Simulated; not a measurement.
## SiN₂H₇Br: geometry relaxation

SiN₂H₇Br, computed with RKS PBE0-D4/def2-SVP.

The input holds or restrains some coordinates. Forces given for the steps count only the free coordinates. Figures and captions count atoms from 1; the log counts them from 0 in places.

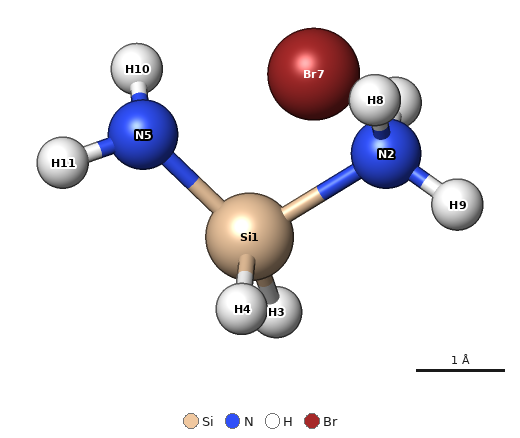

*The starting structure (ball-and-stick view, seen at a tilt; atoms are numbered from 1 in the order of the input).*

Bond lengths as drawn: H–N 1.01 to 1.07 Å, H–Si 1.45 to 1.47 Å and N–Si 1.71 to 1.88 Å.

## Input file
```yaml
crystal:
  periodic: [false, false, false]
  atoms:
    - {symbol: Si, position_ang: [-0.587800, -0.509900, -0.300500]}
    - {symbol: N, position_ang: [0.538900, -0.313500, 1.187500]}
    - {symbol: H, position_ang: [-0.151800, -1.686700, -1.022400]}
    - {symbol: H, position_ang: [-1.839500, -0.825200, 0.406400]}
    - {symbol: N, position_ang: [-0.831800, 1.109800, -0.789000]}
    - {symbol: H, position_ang: [1.466400, -0.120300, 0.699400]}
    - {symbol: Br, position_ang: [2.260100, 0.082000, -1.214800]}
    - {symbol: H, position_ang: [0.278700, 0.482400, 1.760500]}
    - {symbol: H, position_ang: [0.606300, -1.140700, 1.769200]}
    - {symbol: H, position_ang: [-0.053500, 1.587600, -1.224300]}
    - {symbol: H, position_ang: [-1.686000, 1.334400, -1.272000]}
basis:
  gaussian: {orbitals: def2-SVP}
hamiltonian: {xc: pbe0, dispersion: d4}
relax: {f_tol: 0.04, max_steps: 150, escape_saddle: false, constraints: [{distance: [0, 6]}, {distance: [1, 5]}, {distance: [0, 1]}, {distance: [5, 6]}]}
```

Launch command:
```bash
dft run in.yaml --threads 8 --pin off --events-out ev --progress --plain --max-ram 19148MiB
```

## Log
```
Functional definition: PBE0
  name "PBE0"
  cite "Adamo & Barone, J. Chem. Phys. 110, 6158 (1999) doi:10.1063/1.478522"
  cite "Perdew, Burke & Ernzerhof, Phys. Rev. Lett. 77, 3865 (1996) doi:10.1103/PhysRevLett.77.3865"
  parent pbe
  parameter a = 0.25
  parameter kappa = 0.804
  parameter beta = 0.06672455060314922
  exchange = (1 - a)*pbe_x(kappa = kappa, mu = beta*pi^2/3) + a*exact_x
  correlation = pbe_c(beta = beta)
1199 factors; integrals over basis functions are off by at most 3.4e-4 eV
mean field evaluation 1: about -80984.5569 eV, gradient 5.9e1 eV
mean field evaluation 2: about -80978.3805 eV, gradient 7.7e1 eV
mean field evaluation 4: about -80991.4316 eV, gradient 3.5e0 eV
mean field evaluation 8: about -80991.4648 eV, gradient 3.2e-1 eV
mean field evaluation 16: about -80991.4650 eV, gradient 1.7e-5 eV
mean field -80991.46495190 eV, -2976.3814389956 hartree, gradient 1.7e-5 eV, S^2 0.000000; 0 other end points of the search recorded, 0 dependent functions left out
the calculation of the forces begins
reference -80991.46497837 eV, -2976.3814399683 hartree; 35, 35 occupied and 78, 78 virtual orbitals, 1199 factors
relax step   1: F+E_penalty+E_count = -80991.67220568 eV  Δ(F+E_penalty+E_count) = +0.000e0 eV  max|allowed force component| = 8.592e-1 eV/Å  Δτ_max = 0.0000 Å  (26 SCF iters, accepted)
  distance Si 0 - Br 6 held at 3.049069 Å   reaction = +1.4477e-2 eV/Å
  distance N 1 - H 5 held at 1.065750 Å   reaction = -1.0843e-1 eV/Å
  distance Si 0 - N 1 held at 1.876744 Å   reaction = +3.1304e-1 eV/Å
  distance H 5 - Br 6 held at 2.082077 Å   reaction = +1.0228e-1 eV/Å
these checks for a lower state are left out or cut short: starts, cluster_reference, orbital_swaps, neighbouring_geometries, increment
1199 factors; integrals over basis functions are off by at most 3.6e-4 eV
mean field -80991.54552253 eV, -2976.3843999118 hartree, gradient 2.6e-5 eV, S^2 0.000000; 0 other end points of the search recorded, 0 dependent functions left out
[... from here on the field's lines of each further geometry are left out, up to the last ...]
relax step   2: F+E_penalty+E_count = -80991.75258804 eV  Δ(F+E_penalty+E_count) = -8.038e-2 eV  max|allowed force component| = 5.900e-1 eV/Å  Δτ_max = 0.1940 Å  (26 SCF iters, accepted)
relax step   3: F+E_penalty+E_count = -80991.76808284 eV  Δ(F+E_penalty+E_count) = -1.549e-2 eV  max|allowed force component| = 4.925e-1 eV/Å  Δτ_max = 0.1013 Å  (25 SCF iters, accepted)
relax step   4: F+E_penalty+E_count = -80991.72315934 eV  Δ(F+E_penalty+E_count) = +4.492e-2 eV  max|allowed force component| = 3.837e-1 eV/Å  Δτ_max = 0.1970 Å  (28 SCF iters, rejected (line search))
relax step   5: F+E_penalty+E_count = -80991.78250883 eV  Δ(F+E_penalty+E_count) = -1.443e-2 eV  max|allowed force component| = 5.417e-1 eV/Å  Δτ_max = 0.0959 Å  (27 SCF iters, accepted)
relax step   6: F+E_penalty+E_count = -80991.77557196 eV  Δ(F+E_penalty+E_count) = +6.937e-3 eV  max|allowed force component| = 6.075e-1 eV/Å  Δτ_max = 0.1000 Å  (27 SCF iters, rejected (line search))
relax step   7: F+E_penalty+E_count = -80991.78753132 eV  Δ(F+E_penalty+E_count) = -5.022e-3 eV  max|allowed force component| = 2.166e-1 eV/Å  Δτ_max = 0.0330 Å  (25 SCF iters, accepted)
relax step   8: F+E_penalty+E_count = -80991.78823777 eV  Δ(F+E_penalty+E_count) = -7.064e-4 eV  max|allowed force component| = 4.607e-2 eV/Å  Δτ_max = 0.0262 Å  (24 SCF iters, accepted)
the calculation of the forces begins
reference -80991.58211689 eV, -2976.3857447297 hartree; 35, 35 occupied and 78, 78 virtual orbitals, 1199 factors
relax step   9: F+E_penalty+E_count = -80991.78853249 eV  Δ(F+E_penalty+E_count) = -2.947e-4 eV  max|allowed force component| = 1.596e-2 eV/Å  Δτ_max = 0.0129 Å  (24 SCF iters, accepted)
```

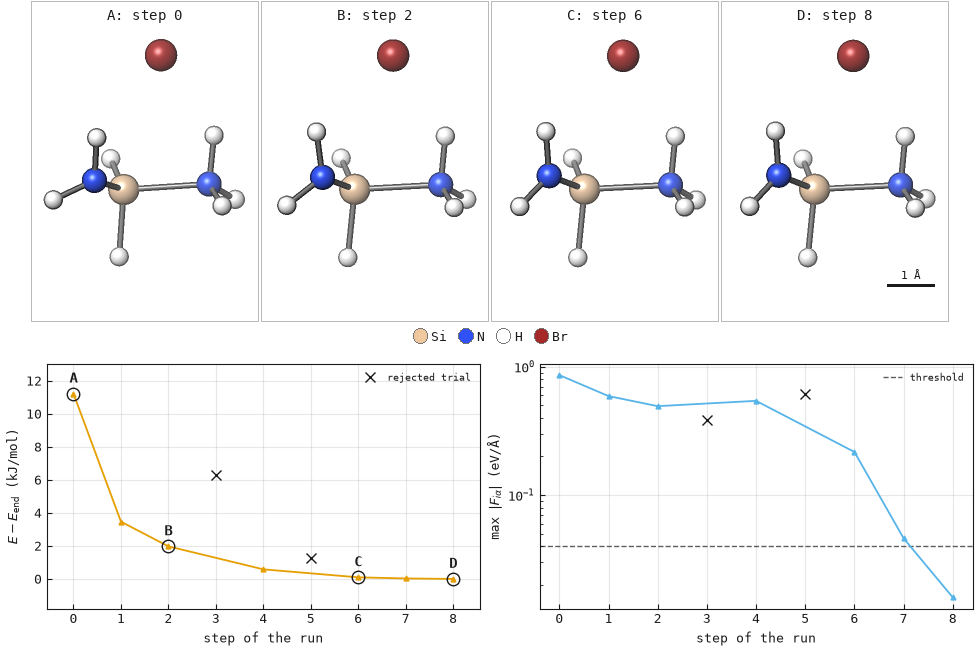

*Frames of the restrained relaxation (ball-and-stick view, seen at a tilt) above the curves, on which the letters mark them (the first geometry is step 0 here and step 1 in the log).*

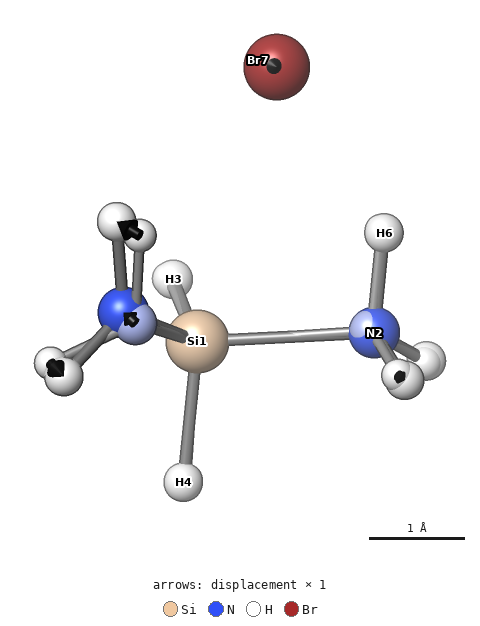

*Start (faint) and end (solid) with the displacements as black arrows, at true length (ball-and-stick view, seen at a tilt). The two geometries are laid on each other by the best rigid fit.*

After 8 geometry steps the energy has fallen by 11.2 kJ/mol. Largest force component: 0.86 eV/Å at the start, 0.016 eV/Å at the end. The line search rejected the trial steps at points 3, 5 (counted from 0) and went back. H10 moves most after the best rigid fit: 0.32 Å. Largest moves by element: H 0.32 Å, N 0.18 Å, Br 0.14 Å, Si 0.04 Å. Distances before and after: Si1–H3 1.448 → 1.478 Å, Si1–H4 1.472 → 1.501 Å, Si1–N5 1.709 → 1.694 Å, N2–H8 1.015 → 1.023 Å. Among the angles that change: N2–Si1–N5 102.3° → 110.1°, H10–N5–H11 109.9° → 116.4°, H3–Si1–N5 132.1° → 127.3°. (Atoms are counted from 1 in the order of the input.)

```
  distance Si 0 - Br 6 held at 3.049069 Å   reaction = -3.9053e-2 eV/Å
  distance N 1 - H 5 held at 1.065750 Å   reaction = -2.9672e-1 eV/Å
  distance Si 0 - N 1 held at 1.876744 Å   reaction = -2.4408e-1 eV/Å
  distance H 5 - Br 6 held at 2.082077 Å   reaction = +6.2840e-2 eV/Å
1199 factors; integrals over basis functions are off by at most 3.8e-4 eV
mean field -80991.58209026 eV, -2976.3857437511 hartree, gradient 4.3e-5 eV, S^2 0.000000; 1 other end points of the search recorded, 0 dependent functions left out
the calculation of the forces begins
reference -80991.58211689 eV, -2976.3857447297 hartree; 35, 35 occupied and 78, 78 virtual orbitals, 1199 factors
Total energy: -80991.78855912 eV, -2976.3933313416 hartree
Atom 0 at    -0.572003    -0.473199    -0.284847 Å, force    -0.190721    -0.010355    -0.193790 eV/Å
Atom 1 at     0.540769    -0.352293     1.221569 Å, force    -0.116244    -0.039718     0.318537 eV/Å
Atom 2 at    -0.128487    -1.699921    -0.979198 Å, force     0.013313     0.000643     0.000735 eV/Å
Atom 3 at    -1.875312    -0.773176     0.396904 Å, force    -0.005062    -0.003477     0.007816 eV/Å
Atom 4 at    -0.805828     1.062931    -0.960505 Å, force     0.004602     0.007952    -0.005919 eV/Å
Atom 5 at     1.462062    -0.123821     0.736961 Å, force     0.285889     0.087470    -0.183601 eV/Å
Atom 6 at     2.269107     0.214063    -1.152367 Å, force     0.010420    -0.006161     0.048121 eV/Å
Atom 7 at     0.276838     0.416546     1.842275 Å, force     0.009479    -0.015963    -0.011764 eV/Å
Atom 8 at     0.628690    -1.213258     1.765665 Å, force    -0.005532    -0.007520     0.010749 eV/Å
Atom 9 at    -0.065934     1.478880    -1.520079 Å, force    -0.009312    -0.015487     0.005054 eV/Å
Atom 10 at    -1.729903     1.463148    -1.066379 Å, force     0.003167     0.002616     0.004063 eV/Å
Dipole moment:    -1.013059    -0.107786     1.091920 e Å
```

## Trajectory as extended XYZ (Å, eV, eV/Å), 9 frames, from step=1 to step=9
```
11
Properties=species:S:1:pos:R:3:forces:R:3 step=1 energy=-80991.67221
Si   -0.5878   -0.5099   -0.3005    0.1899   0.8948   0.3525
N     0.5389   -0.3135    1.1875   -0.0587  -0.2528  -0.1281
H    -0.1518   -1.6867   -1.0224    0.1884  -0.4886  -0.3393
H    -1.8395   -0.8252    0.4064   -0.5189  -0.2605   0.1558
N    -0.8318    1.1098   -0.7890    0.0891  -0.0281  -0.0575
H     1.4664   -0.1203    0.6994    0.2441   0.0311  -0.2078
Br    2.2601    0.0820   -1.2148    0.0404   0.0804   0.0366
H     0.2787    0.4824    1.7605   -0.1655   0.2861   0.1477
H     0.6063   -1.1407    1.7692    0.0987  -0.3039   0.2666
H    -0.0535    1.5876   -1.2243    0.3872  -0.0615  -0.2078
H    -1.6860    1.3344   -1.2720   -0.4947   0.1031  -0.0185
11
Properties=species:S:1:pos:R:3:forces:R:3 step=2 energy=-80991.75259
Si   -0.5870   -0.4897   -0.2775   -0.0068   0.4191  -0.0624
N     0.5471   -0.3386    1.2102   -0.2347  -0.2350   0.2037
H    -0.1677   -1.6932   -1.0103    0.1105  -0.1231  -0.0943
H    -1.8778   -0.8244    0.3963   -0.1109   0.0072   0.0702
N    -0.7914    1.1189   -0.8285   -0.1139   0.1634  -0.5900
H     1.4683   -0.1317    0.7158    0.2514   0.1100  -0.2012
Br    2.2417    0.1903   -1.1903    0.0982  -0.0111   0.0275
H     0.2782    0.4542    1.7949    0.0048   0.0668   0.0227
H     0.6253   -1.1775    1.7867    0.0290  -0.0475   0.0591
H    -0.0279    1.5090   -1.3998   -0.2509  -0.2876   0.3096
H    -1.7087    1.3825   -1.1975    0.2233  -0.0623   0.2550
11
Properties=species:S:1:pos:R:3:forces:R:3 step=3 energy=-80991.76808
Si   -0.5721   -0.4678   -0.2818   -0.1521   0.0449  -0.1226
N     0.5473   -0.3491    1.2199   -0.2241  -0.0534   0.2926
H    -0.1363   -1.6764   -1.0188   -0.0109   0.0550   0.0160
H    -1.8725   -0.8023    0.3946    0.0248   0.0298   0.0000
N    -0.7992    1.1267   -0.8594   -0.0979   0.0282  -0.4925
H     1.4691   -0.1288    0.7326    0.2906   0.0598  -0.1782
Br    2.2774    0.1642   -1.1637   -0.0175   0.0344   0.0405
H     0.2730    0.4376    1.8143    0.0411  -0.0266  -0.0010
H     0.6276   -1.1965    1.7880   -0.0040   0.0378  -0.0399
H    -0.0692    1.4837   -1.4888   -0.2369  -0.1162   0.3027
H    -1.7448    1.4088   -1.1368    0.3869  -0.0937   0.1822
11
Properties=species:S:1:pos:R:3:forces:R:3 step=4 energy=-80991.72316 accepted=F
Si   -0.5810   -0.5167   -0.2795   -0.2558   0.3455  -0.4479
N     0.5194   -0.3143    1.2272   -0.0946  -0.2931   0.1968
H    -0.0741   -1.6662   -1.0606   -0.0934  -0.1431   0.3380
H    -1.8910   -0.7933    0.4022    0.0604  -0.1624  -0.0586
N    -0.8074    0.9916   -1.0027   -0.0533   0.1327   0.1220
H     1.4278   -0.1148    0.7069    0.4502   0.0769  -0.1654
Br    2.2510    0.1579   -1.1860    0.1224   0.0310   0.1314
H     0.2935    0.4734    1.8404   -0.1127  -0.0727  -0.1102
H     0.5947   -1.1723    1.7748    0.1387  -0.0012   0.1598
H    -0.0351    1.4961   -1.4209    0.1047  -0.0794  -0.1753
H    -1.6980    1.4583   -1.0017   -0.2665   0.1658   0.0094
11
Properties=species:S:1:pos:R:3:forces:R:3 step=5 energy=-80991.78251
Si   -0.5743   -0.4844   -0.2846   -0.1492   0.1998  -0.2332
N     0.5374   -0.3474    1.2212   -0.1360  -0.1162   0.2847
H    -0.1255   -1.6898   -1.0141   -0.0080  -0.0084   0.0601
H    -1.8772   -0.7960    0.3972    0.0299   0.0128  -0.0237
N    -0.7875    1.0781   -0.9249   -0.5417  -0.0944   0.0808
H     1.4590   -0.1265    0.7337    0.2951   0.0785  -0.1916
Br    2.2650    0.2036   -1.1575    0.0475  -0.0144   0.0424
H     0.2726    0.4367    1.8217   -0.0060  -0.0091  -0.0087
H     0.6196   -1.1966    1.7839    0.0177  -0.0047   0.0238
H    -0.0633    1.4641   -1.5197    0.1131   0.0632  -0.0587
H    -1.7260    1.4581   -1.0568    0.3376  -0.1071   0.0243
11
Properties=species:S:1:pos:R:3:forces:R:3 step=6 energy=-80991.77557 accepted=F
Si   -0.5649   -0.4683   -0.3000   -0.2789  -0.6260   0.1009
N     0.5446   -0.3621    1.2099   -0.0135  -0.1179   0.4189
H    -0.1206   -1.7117   -0.9631    0.0419   0.0372  -0.0709
H    -1.8706   -0.7791    0.3866    0.0796   0.0255  -0.0200
N    -0.8309    1.0296   -1.0009   -0.0384   0.6075  -0.2506
H     1.4872   -0.1954    0.7415    0.1983   0.1326  -0.1886
Br    2.2775    0.2583   -1.1306   -0.0057  -0.0165   0.0100
H     0.3166    0.4483    1.7882    0.0233   0.0388   0.0510
H     0.5770   -1.1980    1.8010   -0.0686   0.0420  -0.0532
H    -0.0812    1.4890   -1.5109   -0.0088  -0.0216  -0.0240
H    -1.7347    1.4893   -1.0218    0.0708  -0.1018   0.0267
11
Properties=species:S:1:pos:R:3:forces:R:3 step=7 energy=-80991.78753
Si   -0.5716   -0.4767   -0.2866   -0.2031   0.0118  -0.1990
N     0.5406   -0.3520    1.2199   -0.1225  -0.0435   0.3010
H    -0.1184   -1.6906   -0.9980   -0.0045  -0.0015   0.0255
H    -1.8734   -0.7899    0.3956    0.0177   0.0020  -0.0116
N    -0.8099    1.0675   -0.9467    0.2166  -0.0931   0.0186
H     1.4661   -0.1435    0.7342    0.2922   0.0665  -0.1841
Br    2.2712    0.2033   -1.1544    0.0090   0.0089   0.0490
H     0.2882    0.4383    1.8175   -0.0034  -0.0067   0.0059
H     0.6083   -1.1997    1.7873    0.0047  -0.0038   0.0023
H    -0.0692    1.4850   -1.5047   -0.0208  -0.0221   0.0077
H    -1.7319    1.4583   -1.0640   -0.1858   0.0815  -0.0153
11
Properties=species:S:1:pos:R:3:forces:R:3 step=8 energy=-80991.78824
Si   -0.5717   -0.4735   -0.2860   -0.1582  -0.0083  -0.2022
N     0.5396   -0.3519    1.2214   -0.1194  -0.0316   0.3194
H    -0.1162   -1.6981   -0.9758   -0.0085  -0.0019  -0.0093
H    -1.8767   -0.7766    0.3909   -0.0026  -0.0003   0.0111
N    -0.8071    1.0623   -0.9618   -0.0127   0.0351  -0.0270
H     1.4630   -0.1318    0.7368    0.2840   0.0963  -0.1915
Br    2.2718    0.2060   -1.1518    0.0100   0.0019   0.0480
H     0.2802    0.4228    1.8370    0.0161  -0.0301  -0.0081
H     0.6225   -1.2112    1.7687   -0.0133  -0.0053   0.0243
H    -0.0739    1.4858   -1.5250   -0.0091  -0.0461   0.0310
H    -1.7315    1.4662   -1.0543    0.0137  -0.0098   0.0043
11
Properties=species:S:1:pos:R:3:forces:R:3 step=9 energy=-80991.78853
Si   -0.5720   -0.4732   -0.2848   -0.1907  -0.0104  -0.1938
N     0.5408   -0.3523    1.2216   -0.1162  -0.0397   0.3185
H    -0.1285   -1.6999   -0.9792    0.0133   0.0006   0.0007
H    -1.8753   -0.7732    0.3969   -0.0051  -0.0035   0.0078
N    -0.8058    1.0629   -0.9605    0.0046   0.0080  -0.0059
H     1.4621   -0.1238    0.7370    0.2859   0.0875  -0.1836
Br    2.2691    0.2141   -1.1524    0.0104  -0.0062   0.0481
H     0.2768    0.4165    1.8423    0.0095  -0.0160  -0.0118
H     0.6287   -1.2133    1.7657   -0.0055  -0.0075   0.0107
H    -0.0659    1.4789   -1.5201   -0.0093  -0.0155   0.0051
H    -1.7299    1.4631   -1.0664    0.0032   0.0026   0.0041
```

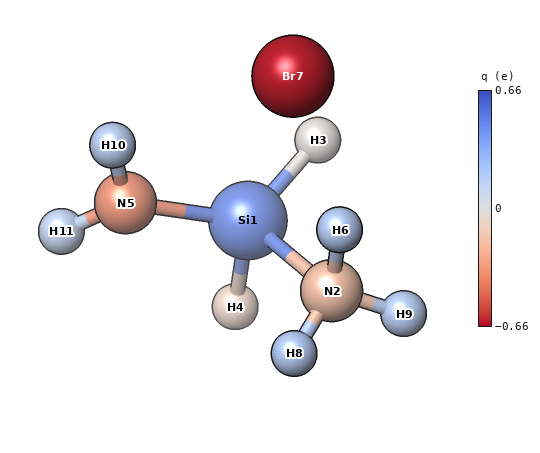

*Mulliken charges, as the colour of each atom (ball-and-stick view, seen at a tilt; atoms are numbered from 1 in the order of the input).*

By element: Si +0.48, N −0.37 to −0.19, H −0.11 to +0.18 and Br −0.63 e.

## Results in brief

| quantity | value |
| --- | --- |
| outcome | converged under the restraints of the input |
| total energy | −80991.7886 eV |
| mean-field energy | −80991.5821 eV |
| dispersion energy | −0.2064 eV |
| SCF solution under orbital rotations | stable |
| largest force (length of the vector) at the end, held atoms and coordinates included | 0.351 eV/Å |
| dipole moment | 7.17 D |
| hardware | 8 threads of Arm Neoverse V2, 23 GiB of memory available, shared host |
| wall time | 8.5 s (CPU time 53 s) |
| peak memory | 0.29 GiB |
